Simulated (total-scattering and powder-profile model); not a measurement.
# Cs₂CoCl₄: how vibrations blur the distances

Cs₂CoCl₄ (space group Pnma, No. 62); a = 9.823 Å, b = 7.376 Å and c = 12.950 Å (computed by DFT). G(r) was computed for X-rays from the same positions with three strengths of thermal motion, and cut at Q = 27 Å⁻¹.

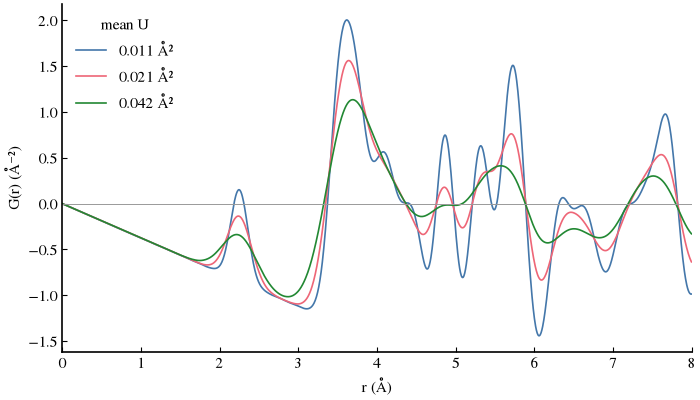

The highest peak shown, at 3.62 Å, sinks from 2.0 to 1.1 Å⁻² as the mean square displacement of the atoms (along one direction) goes from 0.011 to 0.042 Å². A pair's distance spreads by the displacements of both atoms, so its peak has the variance Uᵢ + Uⱼ; the number of pairs, and with it the area, stays. The model lets near neighbours move partly together, which keeps the first peaks sharper than the far ones.
